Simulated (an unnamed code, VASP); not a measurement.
## BiTeBr: VASP beside the unnamed code

Wanted: the spread between two codes on one cell, functional and k mesh. The cell comes out of the VASP series on this material, whose earlier steps may have relaxed, scaled or displaced it; both programs get it as it stands.

Main program and level: unnamed code; plane waves, with VASP 6.6.1 beside it; relaxation of cell and atoms at LDA and relaxation of cell and atoms at PBEsol, spin-orbit coupling.

## 1. Starting point

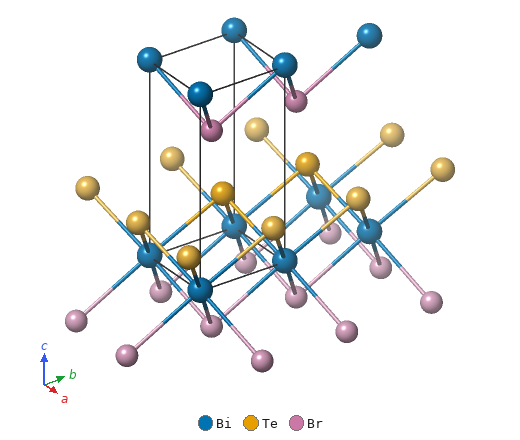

The starting structure, seen slightly off an axis (bismuth blue, tellurium orange, bromine pink). 1×2×1 cells are drawn. Some periodic images of atoms are drawn too.

Coordinates:

```
Bi Te Br
1.0
     4.23427    0.00000    0.00000
    -2.11713    3.66698    0.00000
     0.00000    0.00000    6.30109
Bi Te Br
1 1 1
Direct
  0.00000 0.00000 0.00652
  0.33333 0.66667 0.28160
  0.66667 0.33333 0.71188
```

## 2. VASP: relaxation of cell and atoms, LDA

The relaxed volume is the usual yardstick between codes: its relative difference is about their pressure difference at one cell divided by the bulk modulus.

Lines of VASP's logs that name or quote its potential files are left out.

INCAR

```
SYSTEM = BiTeBr
PREC = Accurate
ENCUT = 450
EDIFF = 1E-06
NELM = 100
ISMEAR = 0
SIGMA = 0.03
LREAL = .FALSE.
ALGO = Normal
GGA = CA
NBANDS = 20
LORBIT = 11
LWAVE = .FALSE.
LCHARG = .FALSE.
KPAR = 16
IBRION = 2
NSW = 50
ISIF = 3
EDIFFG = -0.006
```

POSCAR

```
BiTeBr
1.0
    4.2342657964      0.0000000000      0.0000000000
   -2.1171328982      3.6669817461      0.0000000000
    0.0000000000      0.0000000000      6.3010912419
Bi Te Br
1 1 1
Direct
    0.0000000000      0.0000000000      0.0065186938
    0.3333333333      0.6666666667      0.2816011443
    0.6666666667      0.3333333333      0.7118801619
```

KPOINTS

```
Automatic mesh
0
Gamma
6 6 4
0 0 0
```

Potentials, in the order of the species: Bi_d, Te and Br (LDA family, release 64).

The run is started by

```bash
> mpirun -np 16 vasp_std
```

Numbers of over 12 decimals in the logs are rounded to 6 here.

The log of the run:

```text
[banner, memory and clock lines left out]
running   16 mpi-ranks, on    1 nodes
 distrk:  each k-point on    1 cores,   16 groups
 distr:  one band on    1 cores,    1 groups

 POSCAR found type information on POSCAR BiTeBr
 POSCAR found :  3 types and       3 ions
|                                                                             |
|           W    W    AA    RRRRR   N    N  II  N    N   GGGG   !!!           |
|           W    W   A  A   R    R  NN   N  II  NN   N  G    G  !!!           |
|           W    W  A    A  R    R  N N  N  II  N N  N  G       !!!           |
|           W WW W  AAAAAA  RRRRR   N  N N  II  N  N N  G  GGG   !            |
|           WW  WW  A    A  R   R   N   NN  II  N   NN  G    G                |
|           W    W  A    A  R    R  N    N  II  N    N   GGGG   !!!           |
|                                                                             |
|     For optimal performance we recommend to set                             |
|       NCORE = 2 up to number-of-cores-per-socket                            |
|     NCORE specifies how many cores store one orbital (NPAR=cpu/NCORE).      |
|     This setting can greatly improve the performance of VASP for DFT.       |
|     The default, NCORE=1 might be grossly inefficient on modern             |
|     multi-core architectures or massively parallel machines. Do your        |
|     Unfortunately you need to use the default for GW and RPA                |
|     calculations (for HF NCORE is supported but not extensively tested      |
|     yet).                                                                   |
|                                                                             |

 LDA part: xc-table for (Slater(with rela. corr.)+CA(PZ))
 , standard interpolation
 POSCAR, INCAR and KPOINTS ok, starting setup
 FFT: planning ... GRIDC
 FFT: planning ... GRID_SOFT
 FFT: planning ... GRID
 WAVECAR not read
 entering main loop
       N       E                     dE             d eps       ncg     rms          rms(c)
DAV:   1     0.219312761008E+03    0.21931E+03   -0.11988E+04   960   0.119E+03
DAV:   2     0.886083276485E+01   -0.21045E+03   -0.20254E+03  1128   0.309E+02
DAV:   3    -0.114658039589E+02   -0.20327E+02   -0.20034E+02  1156   0.105E+02
DAV:   4    -0.121060533771E+02   -0.64025E+00   -0.63928E+00  1144   0.217E+01
DAV:   5    -0.121283127842E+02   -0.22259E-01   -0.22258E-01  1356   0.386E+00    0.595E+00
DAV:   6    -0.118677123931E+02    0.26060E+00   -0.79758E-01  1148   0.510E+00    0.409E+00
DAV:   7    -0.118603108436E+02    0.74015E-02   -0.19065E-01  1164   0.202E+00    0.137E+00
DAV:   8    -0.118572535237E+02    0.30573E-02   -0.16136E-02  1104   0.840E-01    0.461E-01
DAV:   9    -0.118572049975E+02    0.48526E-04   -0.26339E-03  1128   0.326E-01    0.103E-01
DAV:  10    -0.118571793742E+02    0.25623E-04   -0.18058E-04  1284   0.798E-02    0.605E-02
DAV:  11    -0.118571876579E+02   -0.82837E-05   -0.49300E-05  1128   0.346E-02    0.195E-02
DAV:  12    -0.118571867707E+02    0.88722E-06   -0.38603E-06  1072   0.123E-02
   1 F= -.11857187E+02 E0= -.11857187E+02  d E =-.118572E+02
 curvature:   0.00 expect dE= 0.000E+00 dE for cont linesearch  0.000E+00
 trial: gam= 0.00000 g(F)=  0.322E-05 g(S)=  0.153E-05 ort = 0.000E+00 (trialstep = 0.100E+01)
 search vector abs. value=  0.475E-05
 bond charge predicted
       N       E                     dE             d eps       ncg     rms          rms(c)
DAV:   1    -0.118571915687E+02   -0.39107E-05   -0.70486E-04  1136   0.162E-01    0.113E-02
DAV:   2    -0.118571908943E+02    0.67441E-06   -0.26764E-05  1248   0.404E-02    0.672E-03
DAV:   3    -0.118571898618E+02    0.10324E-05   -0.16571E-06   760   0.148E-02    0.277E-03
DAV:   4    -0.118571897105E+02    0.15132E-06   -0.86238E-07   628   0.869E-03
   2 F= -.11857190E+02 E0= -.11857190E+02  d E =-.293979E-05
 trial-energy change:   -0.000003  1 .order   -0.000003   -0.000005   -0.000002
 step:   1.7027(harm=  1.7027)  dis= 0.00044  next Energy=   -11.857191 (dE=-0.405E-05)
 reached required accuracy - stopping structural energy minimisation
```

From OUTCAR (step 2):

```text
ion  position               nearest neighbor table
   1  0.000  0.000  0.007-   2 3.00   2 3.00   2 3.00   3 3.07   3 3.07   3 3.07
   2  0.333  0.667  0.282-   1 3.00   1 3.00   1 3.00
   3  0.667  0.333  0.712-   1 3.07   1 3.07   1 3.07

  LATTYP: Found a hexagonal cell.
 ALAT       =     4.2342657964
 C/A-ratio  =     1.4881189668

 Subroutine GETGRP returns: Found  6 space group operations
 (whereof  6 operations were pure point group operations)

The static configuration has the point symmetry C_3v.

 Found     24 irreducible k-points:

   k-points           NKPTS =     24   k-points in BZ     NKDIM =     24   number of bands    NBANDS=     20

   dimension x,y,z NGX =    30 NGY =   30 NGZ =   48
   dimension x,y,z NGXF=    60 NGYF=   60 NGZF=   96

   ENCUT  =  450.0 eV  33.07 Ry    5.75 a.u.   7.32  7.32 10.90*2*pi/ulx,y,z

   NELECT =      28.0000    total number of electrons

 k-points in reciprocal lattice and weights: Automatic mesh
   0.00000000  0.00000000  0.00000000       0.007
   0.16666667 -0.00000000  0.00000000       0.042
   0.33333333 -0.00000000  0.00000000       0.042
   0.50000000 -0.00000000  0.00000000       0.021
   0.16666667  0.16666667  0.00000000       0.042
   0.33333333  0.16666667  0.00000000       0.083
   0.33333333  0.33333333  0.00000000       0.014
   0.00000000  0.00000000  0.25000000       0.014
   0.16666667 -0.00000000  0.25000000       0.042
[...]
0.33333333  0.16666667  0.50000000       0.083
   0.33333333  0.33333333  0.50000000       0.014

 average (electrostatic) potential at core
       1-106.5850       2 -90.3295       3 -66.9606

 E-fermi :   4.5206

 k-point     1 :       0.0000    0.0000    0.0000
  band No.  band energies     occupation
    ...
     10       2.1384      2.00000
     11       2.1384      2.00000
     12       3.2877      2.00000
     13       3.4488      2.00000
     14       3.4488      2.00000
     15       5.8553      0.00000
     16       6.5997      0.00000
     17       6.5997      0.00000
     18      10.6677      0.00000
     19      11.1569      0.00000
    ...

 k-point     2 :       0.1667   -0.0000    0.0000
  band No.  band energies     occupation
    ...
     10       1.6181      2.00000
     11       1.8063      2.00000
     12       3.3933      2.00000
     13       3.4182      2.00000
     14       3.8535      2.00000
     15       5.9351      0.00000
     16       6.7204      0.00000
     17       6.7948      0.00000
     18       9.9287      0.00000
     19      10.9186      0.00000
    ...

 k-point     3 :       0.3333   -0.0000    0.0000
  band No.  band energies     occupation
    ...
     10       0.7718      2.00000
     11       1.2969      2.00000
     12       2.4153      2.00000
     13       3.2948      2.00000
     14       3.8027      2.00000
     15       5.9292      0.00000
     16       6.9397      0.00000
     17       7.7915      0.00000
     18       8.8571      0.00000
     19      11.6036      0.00000
    ...

  Total        0.0017510      0.0017510      0.0154372      0.0000000      0.0000000      0.0000000
  in kB        0.0286757      0.0286757      0.2528148      0.0000000      0.0000000      0.0000000
  external PRESSURE =       0.1033887 kB  Pullay stress =       0.0000000 kB

  energy-cutoff  :      450.00
  volume of cell :       97.83
      direct lattice vectors                 reciprocal lattice vectors
     4.233913597 -0.000000000  0.000000000     0.236188098  0.136363262  0.000000000
    -2.116956798  3.666676732  0.000000000     0.000000000  0.272726524  0.000000000
     0.000000000  0.000000000  6.301747473    -0.000000000 -0.000000000  0.158686143

 POSITION                                       TOTAL-FORCE (eV/Angst)
 -----------------------------------------------------------------------------------
     -2.11696      3.66668      0.04134         0.000000     -0.000000      0.000315
     -0.00000      2.44445      1.77428         0.000000      0.000000     -0.001740
      2.11696      1.22223      4.48612        -0.000000      0.000000      0.001425
 -----------------------------------------------------------------------------------
    total drift:                                0.000000      0.000000      0.000009

  FREE ENERGIE OF THE ION-ELECTRON SYSTEM (eV)
  ---------------------------------------------------
  free  energy   TOTEN  =       -11.8571897105 eV

  energy  without entropy=      -11.8571897105  energy(sigma->0) =      -11.85718971

 reached required accuracy - stopping structural energy minimisation

 total charge
# of ion       s       p       d       tot
------------------------------------------
    1        1.618   1.115   9.953  12.686
    2        1.412   1.929   0.027   3.368
    3        1.625   3.189   0.015   4.829
--------------------------------------------------
tot          4.655   6.233   9.995  20.883

[... 3 further parts left out ...]
```

CONTCAR:

```
BiTeBr
   1.00000000000000
     4.2339135966841370   -0.0000000000000000    0.0000000000000000
    -2.1169567983420685    3.6666767321988467    0.0000000000000000
     0.0000000000000000    0.0000000000000000    6.3017474732746646
  Bi              Te              Br
     1     1     1
Direct
     0.0000000000000000    1.0000000000000000    0.0065597934052516
     0.3333333332999970    0.6666666667000030    0.2815543455341490
     0.6666666667000030    0.3333333332999970    0.7118858610605923
```

## 3. The unnamed code: relaxation of cell and atoms, LDA

The unnamed code runs on its default PAW (the set named soft_2) files.

The same cell, functional (in two slightly different forms), mesh and smearing now go to the unnamed code, which takes its cutoff from its data sets.

input.yaml

```yaml
crystal:
  lattice:
    - [4.2342657964, 0.0, 0.0]
    - [-2.1171328982, 3.6669817461, 0.0]
    - [0.0, 0.0, 6.3010912419]
  atoms:
    - { symbol: Bi, position: [0.0, 0.0, 0.0065186938] }
    - { symbol: Te, position: [0.3333333333, 0.6666666667, 0.2816011443] }
    - { symbol: Br, position: [0.6666666667, 0.3333333333, 0.7118801619] }
hamiltonian:
  xc: lda
  pseudopotentials: { kind: paw }
kpoints:
  mp_grid: { grid: [6, 6, 4] }
scf:
  occupations: { method: gaussian, width: 0.03 }
relax:
  f_tol: 0.01
  max_steps: 60
  cell: { stress_tol: 0.05 }
output:
  forces: true
  stress: true
  write_density: true
  write_potential: true
  elf: true
  volumetric_format: npy
```

The run is started by

```bash
> dft run input.yaml --threads 4 --pin off --max-ram 9216MiB --backend cpu --events-out ev --progress --plain --runs-dir out
```

The log of the run:

```text
Engine: dft, aarch64-unknown-linux-gnu
Pseudopotentials: kind: paw
Pseudopotential: Bi, paw, valence charge 15, recommended cutoff 420 eV (normal), Bi.paw
Pseudopotential: Te, paw, valence charge 16, recommended cutoff 420 eV (normal), Te.paw
Pseudopotential: Br, paw, valence charge 7, recommended cutoff 420 eV (normal), Br.paw
Functional definition: SPW92
  exchange = slater_x
  correlation = pw_c
Crystal: 3 atoms, lattice volume = 97.837 Å³
Basis set: ecut = 420 eV, 1911 PW (Γ)
Bands: 23, of which v1, the nominal top of the filled ones, is band 19 counted from 1 (18 counted from 0)
Symmetry: 6 space group operations
Space group: P3m1 (ITA 156), of the structure as read, at distance tolerance 4.6e-5 Å
k-points: 24 of 144 (time reversal used)
Non-local potential: Bi, projectors of the file, l = 0: 2, l = 1: 2, l = 2: 2, l = 3: 2
Non-local potential: Te, projectors of the file, l = 0: 2, l = 1: 2, l = 2: 2, l = 3: 2
Non-local potential: Br, projectors of the file, l = 0: 2, l = 1: 2, l = 2: 2
PAW form: soft (Blöchl's): semilocal exchange-correlation on the pseudo side does not see the compensation charge
PAW frozen core: Bi, regenerated for the run's functional, and the local potential with it (the file was generated under x = pbe(κ = 0.804, μ = 0.219515), c = pbe(β = 0.066725))
PAW frozen core: Te, regenerated for the run's functional, and the local potential with it (the file was generated under x = pbe(κ = 0.804, μ = 0.219515), c = pbe(β = 0.066725))
PAW frozen core: Br, regenerated for the run's functional, and the local potential with it (the file was generated under x = pbe(κ = 0.804, μ = 0.219515), c = pbe(β = 0.066725))
PAW one-centre angular grid: Bi, 590 points (default); XC on 64 Gauss nodes
PAW one-centre angular grid: Te, 590 points (default); XC on 64 Gauss nodes
PAW one-centre angular grid: Br, 110 points (default); XC on 64 Gauss nodes
Initial density: superposition of atomic densities (neutral atoms: chi_scale 0, normalization atom), corrected by the library's trained network
Initial wavefunctions: pseudopotential atomic-orbital guess
Functional: x = slater, c = lda
SCF iter   1: F=—  HF=-21608.272540 eV  |F-HF|=—  |Δ(HF+E_count)|=         —  Δρ=3.81e-3  dr2=9.11e-3  ethr=1.77e-3  ⟨swp⟩=7.4  Hψ=2919  notcnv=0
preconditioner: auto → Resta (q_TF=auto, 2.330 Å⁻¹)  ε∞=4.2  [insulator: Δε(μ)=0.881 eV  Ē_g=8.948 eV  σ=0.030 eV  W_gap=1.00  n_scr=22 (ndim 8)  ℏωp=15.9 eV  f_vac=0.030  D(μ)=0.00/eV (n_scr^D=0)  ε∞_Penn≈4.2]
SCF iter   2: F=—  HF=-21608.268835 eV  |F-HF|=—  |Δ(HF+E_count)|=   3.71e-3  Δρ=2.13e-3  dr2=2.38e-3  ethr=2.40e-5  ⟨swp⟩=2.3  Hψ=1093  notcnv=0
SCF iter   3: F=—  HF=-21608.268403 eV  |F-HF|=—  |Δ(HF+E_count)|=   4.31e-4  Δρ=4.09e-4  dr2=2.50e-4  ethr=6.26e-6  ⟨swp⟩=2.4  Hψ=1007  notcnv=0
SCF iter   4: F=—  HF=-21608.268359 eV  |F-HF|=—  |Δ(HF+E_count)|=   4.45e-5  Δρ=1.22e-4  dr2=2.19e-5  ethr=6.57e-7  ⟨swp⟩=2.3  Hψ=807  notcnv=0
SCF iter   5: F=—  HF=-21608.268362 eV  |F-HF|=—  |Δ(HF+E_count)|=   3.00e-6  Δρ=3.05e-5  dr2=1.55e-6  ethr=5.76e-8  ⟨swp⟩=3.0  Hψ=1003  notcnv=0
SCF iter   6: F=—  HF=-21608.268362 eV  |F-HF|=—  |Δ(HF+E_count)|=  2.69e-10  Δρ=1.36e-5  dr2=3.60e-7  ethr=4.08e-9  ⟨swp⟩=2.0  Hψ=1008  notcnv=0
SCF iter   7: F=-21608.268362 eV  HF=-21608.268362 eV  |F-HF|=4.57e-9  |Δ(HF+E_count)|=   4.15e-8  Δρ=3.85e-6  dr2=1.82e-8  ethr=2.63e-10  ⟨swp⟩=10.1  Hψ=4211  notcnv=0
SCF 1 converged in 7 iterations: F = -21608.268362 eV  dr2 = 1.82e-8
  greatest PAW one-centre occupation: 0.999 electrons in one spin orbital (limit 2), on the Te atom at site 1 (counted from 0), in its partial waves of l = 2
relax step   1: F+E_penalty+E_count = -21608.26836193 eV  Δ(F+E_penalty+E_count) = +0.000e0 eV  max|allowed force component| = 5.108e-2 eV/Å  Δτ_max = 0.0000 Å  P = -0.144 GPa  Ω = 97.837 Å³  (7 SCF iters, dr2 threshold 1.00e-7 eV, accepted)
[...]
relax step   2: F+E_penalty+E_count = -21608.26821101 eV  Δ(F+E_penalty+E_count) = +1.509e-4 eV  max|allowed force component| = 7.522e-2 eV/Å  Δτ_max = 0.0083 Å  P = +0.180 GPa  Ω = 97.533 Å³  energy of the carried Pulay correction = +5.787e-5 eV  (5 SCF iters, dr2 threshold 1.63e-7 eV, rejected (line search))
[...]
relax step   3: F+E_penalty+E_count = -21608.26859698 eV  Δ(F+E_penalty+E_count) = -2.350e-4 eV  max|allowed force component| = 1.763e-3 eV/Å  Δτ_max = 0.0035 Å  P = +0.008 GPa  Ω = 97.675 Å³  energy of the carried Pulay correction = +3.074e-5 eV  (8 SCF iters, accepted)
[...]
relax step   4: F+E_penalty+E_count = -21608.26856689 eV  Δ(F+E_penalty+E_count) = +3.009e-5 eV  max|allowed force component| = 1.756e-3 eV/Å  Δτ_max = 0.0000 Å  P = +0.008 GPa  Ω = 97.675 Å³  stress off target by 1.90e-2 GPa  SCF on the basis re-selected at this cell (its energy is not comparable with the rows above)  (4 SCF iters)
basis re-selected at this cell: Δ(F+E_penalty+E_count) = +3.009e-5 eV, ΔP = +0.000 GPa vs the last step (what re-selecting the basis moved, of the pressure what is left beyond the Pulay correction that the steps carried, after the strain that the cell walked since its last selection, with what the two solves' SCF thresholds leave and, on support functions, any second-order correction that the steps lacked; it is no m [...]
SCF converged after 4 iterations
Free energy (F): -21608.268567 eV
Harris-Foulkes:  -21608.268567 eV  (|F-HF|=1.82e-11)
Internal energy: -21608.268567 eV  (E = F + TS)
E sigma→0 (E₀):  -21608.268567 eV
Fermi energy:    7.499187 eV
--- Per-component energies (eV) ---
  E_band       = -421.119511
  E_kinetic    = 618.194192
  E_local      = -3442.080253  (includes V_loc(G=0)·N_el)
  E_nonlocal   = 332.374230
  E_hartree    = 1554.447643
  E_xc         = -536.323646
  E_vxc        = -355.194040  (∫ρ·V_xc dr)
  E_paw        = -17023.062637  (= ΣΔE_a)
  E_vpaw       = -683.308284  (= ΣTr[D̂ρ^β])
  E_aug_tail   = -0.000721  (compensation charges beyond the density's cutoff)
  E_ewald      = -3112.697662
  E_core_change = 0.880288  (= ΣΔE_core)
  E_smearing   = -0.000000  (= −TS)
  E_closure    = -0.000000  (closes the sum)
  Σ components = -21608.268567   (vs F -21608.268567, Δ=0.00e0)
--- Forces (eV/Å), atoms counted from 1 ---
  atom   1  Bi     0.00000000     0.00000000     0.00083705
  atom   2  Te     0.00000000     0.00000000    -0.00175073
  atom   3  Br    -0.00000000    -0.00000000     0.00092992
  max |Σ_I F_I| component: 1.62e-5 eV/Å
--- Stress (GPa, compression-positive) ---
        0.002702       0.000000       0.000000
        0.000000       0.002702       0.000000
        0.000000       0.000000       0.018991
  P = ⅓ Tr σ = 0.0081 GPa (0.081 kbar)
--- Band table (eV; the first three rows and the last of 24) ---
  k-point 0: bands = [... 15 lower, 4.8516, 5.9872, 6.1576, 6.1576, 8.5720, 9.3142, 9.3142, 13.3752]
  k-point 1: bands = [... 15 lower, 4.8300, 6.2550, 6.2550, 6.5192, 8.3227, 9.1165, 9.1165, 13.0067]
  k-point 2: bands = [... 15 lower, 4.8102, 6.3589, 6.3589, 7.0489, 7.9495, 8.9206, 8.9206, 12.6579]
  k-point 23: bands = [... 15 lower, 2.9197, 5.7244, 6.1872, 6.4897, 8.8117, 9.7631, 10.1764, 13.9493]
--- Relaxed structure (3 steps of the walk, 2 accepted, 1 SCFs on fresh bases) ---
  F+E_penalty+E_count = -21608.26856689 eV   max|allowed force component| = 1.756e-3 eV/Å   (the final SCF, on the basis selected at the relaxed cell)
  cell:  # Å, volume = 97.6754 Å³
    - [4.231152, 0, -2.8710798549528747e-19]
    - [-2.115576, 3.664285, 0]
    - [-4.272508387195811e-19, -2.1362541935977753e-19, 6.299952]
  atoms:
    - { symbol: Bi, position: [0, 0, 0.00676164] }
    - { symbol: Te, position: [0.333333, 0.666667, 0.281051] }
    - { symbol: Br, position: [0.666667, 0.333333, 0.712188] }
```

Run time: 6.6 s. Hardware: 4 threads of Arm Neoverse V1, shared host; peak memory 0.41 GiB.

## 4. Comparison

Known differences besides the PAW data sets themselves: the two LDA forms differ slightly; both relaxations stop at a tolerance, which leaves soft axes loose, and VASP keeps its plane-wave basis; the data sets hold 38 valence electrons in the unnamed code (default PAW (the set named soft_2) files) and 28 in VASP; the cutoff is 420 eV in the unnamed code and 450 eV in VASP; the unnamed code makes its cores anew for this functional, VASP keeps those of its LDA data sets; the unnamed code adds a Pulay correction to the stress that steers its cell, VASP none. Total energies have different zeros and are not compared.

Both answers:

```
                                         quantity  unnamed  VASP  difference
                                      volume (Å³)   97.68  97.83     -0.16 %
edge a after relaxation, in the typed setting (Å)   4.231  4.234     -0.06 %
edge c after relaxation, in the typed setting (Å)   6.300  6.302     -0.03 %
```

The walks stopped with 0.01 GPa left in the unnamed code and 0.01 GPa in VASP; each walk ends within a tolerance, so the volume difference is uncertain by about these residues over the bulk modulus, most in soft cells.

(Continued in part 2 of 2.)

[Lines on the potential files, build, host, timing and source positions are cut from VASP's logs without a mark.]

[Logs are printed without paths, hosts, clocks, repeated set-up lines and the standing remarks that a program may print on its own settings, such as how far it seeks lower states.]

[Hosts, paths, dates, database ids (printed as entryN), source tags and the programs' standing remarks are cut or masked in the printed files.]
